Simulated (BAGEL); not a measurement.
# CHCl2F (dichlorofluoromethane) at PBE0/def2-SVPD (density fitting with qzvpp-jkfit)

What is the energy change on altering one bond length of CHCl2F (dichlorofluoromethane) at PBE0/def2-SVPD (density fitting with qzvpp-jkfit)? 

Program for the calculation: BAGEL 1.2.2.

4 further runs of the same task are left out: 4 set aside as unsound or not needed.

**What was measured.**

NIST CCCBDB quotes, for the gas: dipole moment 1.29 D.

The results are compared with them further down.

### 1 The system as given

The species is CHCl2F (5 atoms), meant as a singlet with charge 0. SMILES: `FC(Cl)Cl`. The coordinates come from a PBE0-D4/def2-TZVP relaxation.

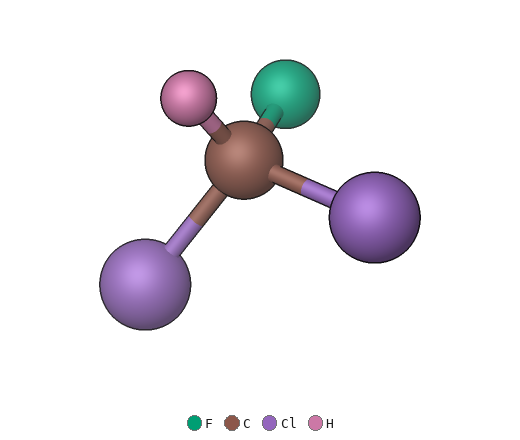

The structure, seen from a chosen angle (fluorine teal, carbon brown, chlorine purple, hydrogen pink).

### 2 A single-point energy at PBE0/def2-SVPD (density fitting with qzvpp-jkfit)

File job.json:

```json
{ "bagel": [

{
  "title": "molecule",
  "basis": "def2-svpd.json",
  "df_basis": "qzvpp-jkfit",
  "angstrom": true,
  "geometry": [
    { "atom": "F", "xyz": [      -0.590600,       0.132500,       1.230400 ] },
    { "atom": "C", "xyz": [       0.006400,       0.099400,       0.030700 ] },
    { "atom": "Cl", "xyz": [       1.459900,      -0.886800,       0.126900 ] },
    { "atom": "Cl", "xyz": [      -1.120400,      -0.525200,      -1.167100 ] },
    { "atom": "H", "xyz": [       0.294600,       1.106400,      -0.262500 ] }
  ]
},

{ "title": "ks", "xc_func": "pbe0" },

{ "title": "print", "file": "orbitals.molden", "orbitals": true }

]}
```

The basis set def2-SVPD is read from a file made from the Basis Set Exchange's data (not shown).

The run is started by

```sh
$ BAGEL_NUM_THREADS=1 BAGEL job.json > job.out
```

What it wrote:

```text
* using 1 threads per process

  ===============================================================
  ===============================================================

  *** Geometry ***

  { "atom" : "F", "xyz" : [     -1.116072,      0.250389,      2.325119 ] },
  { "atom" : "C", "xyz" : [      0.012094,      0.187839,      0.058015 ] },
  { "atom" : "Cl", "xyz" : [      2.758811,     -1.675809,      0.239806 ] },
  { "atom" : "Cl", "xyz" : [     -2.117249,     -0.992484,     -2.205499 ] },
  { "atom" : "H", "xyz" : [      0.556713,      2.090793,     -0.496053 ] },

  Number of auxiliary basis functions:      426

  Since a DF basis is specified, we compute 2- and 3-index integrals:
    o Being stored without compression. Storage requirement is 0.038 GB

  Number of basis functions:      105
  Number of electrons      :       50

    * METHOD: MOLECULE                             0.16

  *** Kohn-Sham DFT ***

    * Removing 8759 points whose weight is below 1.00e-10
    * Grid points: 65771

  === Nuclear Repulsion ===
   211.9542605243

       - DIIS with orbital gradients will be used.

  === KS iteration (pbe0 / def2-svpd.json) ===
      0      -1036.49203047          0.09698321           0.31
      1      -1027.47080453          0.14902763           0.29
      2      -1029.95412692          0.15363049           0.29
      3      -1053.67633981          0.07065071           0.29
      4      -1053.89709651          0.09035647           0.29
      5      -1057.91423576          0.01803624           0.29
      6      -1058.05052454          0.01256148           0.29
      7      -1058.10669096          0.00571811           0.29
      8      -1058.12177902          0.00241480           0.29
      9      -1058.12432834          0.00060790           0.29
     10      -1058.12454424          0.00007458           0.29
     11      -1058.12454867          0.00002017           0.29
     12      -1058.12454889          0.00000309           0.29
     13      -1058.12454889          0.00000183           0.29
     14      -1058.12454889          0.00000041           0.29
     15      -1058.12454889          0.00000027           0.29
     16      -1058.12454889          0.00000004           0.29
     17      -1058.12454889          0.00000001           0.29
     18      -1058.12454889          0.00000001           0.29
    * SCF iteration converged.

    * Permanent dipole moment:
           (   -0.158997,    -0.433015,     0.196056) a.u.

    * METHOD: KS                                   5.83

    * METHOD: PRINT                                0.02

  ===============================================================
```

It took 6.3 s on 1 thread of Arm Neoverse V2, shared host; peak memory 0.35 GiB.

### 3 The distorted shape at the same level

File input.json:

```json
{ "bagel": [

{
  "title": "molecule",
  "basis": "def2-svpd.json",
  "df_basis": "qzvpp-jkfit",
  "angstrom": "true",
  "geometry": [
    { "atom": "F", "xyz": [   -0.889116,    0.149051,    1.830283 ] },
    { "atom": "C", "xyz": [    0.006400,    0.099400,    0.030700 ] },
    { "atom": "Cl", "xyz": [    1.459900,   -0.886800,    0.126900 ] },
    { "atom": "Cl", "xyz": [   -1.120400,   -0.525200,   -1.167100 ] },
    { "atom": "H", "xyz": [    0.294600,    1.106400,   -0.262500 ] }
  ]
},
{ "title": "ks", "xc_func": "pbe0" },
{ "title": "print", "file": "orbitals.molden", "orbitals": "true" }

]}
```

The basis set def2-SVPD is read from a file made from the Basis Set Exchange's data (not shown).

The run is started by

```sh
$ BAGEL_NUM_THREADS=1 BAGEL input.json > input.out
```

What it wrote:

```text
* using 1 threads per process

  ===============================================================
  ===============================================================

  *** Geometry ***

  { "atom" : "F", "xyz" : [     -1.680186,      0.281666,      3.458734 ] },
  { "atom" : "C", "xyz" : [      0.012094,      0.187839,      0.058015 ] },
  { "atom" : "Cl", "xyz" : [      2.758811,     -1.675809,      0.239806 ] },
  { "atom" : "Cl", "xyz" : [     -2.117249,     -0.992484,     -2.205499 ] },
  { "atom" : "H", "xyz" : [      0.556713,      2.090793,     -0.496053 ] },

  Number of auxiliary basis functions:      426

  Since a DF basis is specified, we compute 2- and 3-index integrals:
    o Being stored without compression. Storage requirement is 0.038 GB

  Number of basis functions:      105
  Number of electrons      :       50

    * METHOD: MOLECULE                             0.16

  *** Kohn-Sham DFT ***

    * Removing 7976 points whose weight is below 1.00e-10
    * Grid points: 66554

  === Nuclear Repulsion ===
   193.1490955546

       - DIIS with orbital gradients will be used.

  === KS iteration (pbe0 / def2-svpd.json) ===
      0      -1032.89840621          0.09311224           0.31
      1      -1000.41265475          0.16643967           0.29
      2      -1017.19202713          0.11155378           0.29
      3      -1041.60198695          0.14765933           0.29
      4      -1055.40616874          0.05816952           0.29
      5      -1053.13739871          0.07240596           0.29
      6      -1056.71500807          0.04280962           0.29
      7      -1057.17039713          0.03359106           0.29
      8      -1057.64897379          0.02451496           0.29
      9      -1057.97166461          0.00883106           0.29
     10      -1058.01552894          0.00377348           0.29
     11      -1058.02337948          0.00066664           0.30
     12      -1058.02377075          0.00024174           0.29
     13      -1058.02379492          0.00013117           0.29
     14      -1058.02380334          0.00006378           0.29
     15      -1058.02380659          0.00000509           0.29
     16      -1058.02380661          0.00000219           0.29
     17      -1058.02380661          0.00000124           0.29
     18      -1058.02380661          0.00000074           0.29
     19      -1058.02380661          0.00000046           0.29
     20      -1058.02380661          0.00000011           0.29
     21      -1058.02380661          0.00000013           0.29
     22      -1058.02380661          0.00000001           0.29
     23      -1058.02380661          0.00000001           0.29
    * SCF iteration converged.

    * Permanent dipole moment:
           (   -0.690105,    -0.126091,     1.340872) a.u.

    * METHOD: KS                                   7.33

    * METHOD: PRINT                                0.02

  ===============================================================
```

It took 7.8 s on 1 thread of Arm Neoverse V2, shared host; peak memory 0.35 GiB.

### 4 Outcome

At PBE0/def2-SVPD (density fitting with qzvpp-jkfit):

| quantity | value |
| --- | --- |
| first shape: total energy | -1058.12455 Eh |
| first shape: dipole moment | 1.27 D |
| first shape: HOMO energy | -9.28 eV |
| first shape: LUMO energy | -0.53 eV |
| first shape: HOMO–LUMO gap | 8.76 eV |
| distorted shape: total energy | -1058.02381 Eh |
| distorted shape: dipole moment | 3.85 D |
| distorted shape: HOMO energy | -9.85 eV |
| distorted shape: LUMO energy | -3.98 eV |
| distorted shape: HOMO–LUMO gap | 5.86 eV |
| energy change with the F1–C2 bond stretched from 1.340 to 2.011 Å | 2.741 eV |

In words: With the F1–C2 bond stretched from 1.340 to 2.011 Å the energy rises by 2.74 eV (63 kcal/mol). The first shape isn't relaxed at this level, so the change isn't measured from a minimum. The measured dipole moment is 1.29 D (NIST CCCBDB); the computed value is 0.02 D (1.2 %) too low.
